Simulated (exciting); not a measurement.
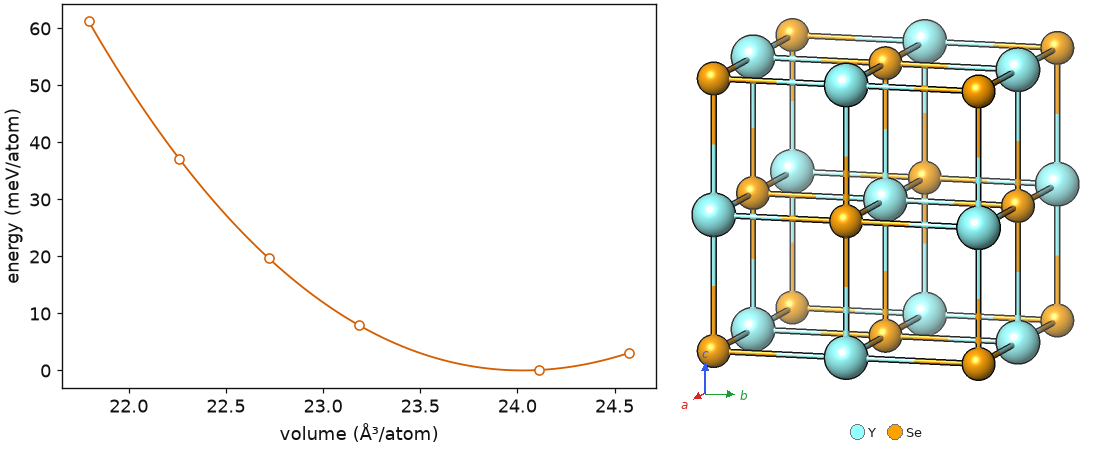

Plotted: energy against volume for YSe, space group Fm-3m (No. 225). The conventional cell is drawn beside the plot.

The given structure:
```
Y Se
1.0
     0.00000    2.85150    2.85150
     2.85150    0.00000    2.85150
     2.85150    2.85150    0.00000
Y Se
1 1
Direct
  0.50000 0.50000 0.50000
  0.00000 0.00000 0.00000
```

Calculation (exciting sodium): all-electron LAPW DFT, no spin polarisation; energies at scaled volumes of the given cell, shape and fractions fixed, counted from the fit's minimum, third-order Birch-Murnaghan fit. Level: PBE.

- k mesh: 8×8×8
- occupations: Fermi–Dirac
- smearing width: 0.05 eV
- potentials: all electron LAPW+lo, shipped species files
- program settings: rgkmax 9

This calculation gives: equilibrium volume 24.03 Å³/atom and bulk modulus 81.5 GPa.

Now the level changes from PBE to PBEsol. How do these quantities change?

The equilibrium volume falls from 24.03 to 23.06 Å³/atom (−4.0 %) and the bulk modulus rises from 81.5 to 87.3 GPa (+7.1 %).

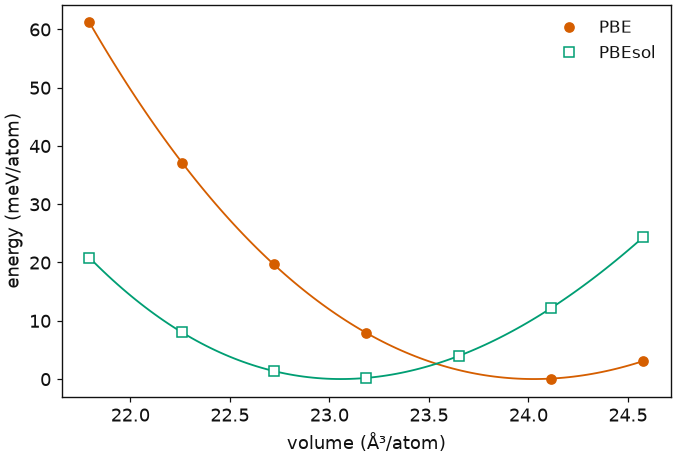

The two results together.

V0 and the bulk modulus come from third-order Birch–Murnaghan fits.

Wall time of the runs with 2 atoms in the input, where recorded: PBE equation of state (6 runs), 2.4 to 3.8 min each; PBEsol equation of state (7 runs), 2.7 to 3.3 min each. They ran on one thread of Arm Neoverse V1. Launch command: `OMP_NUM_THREADS=1 exciting_smp`. This isn't a like-for-like benchmark. The hosts were shared with other jobs, which can slow a run.
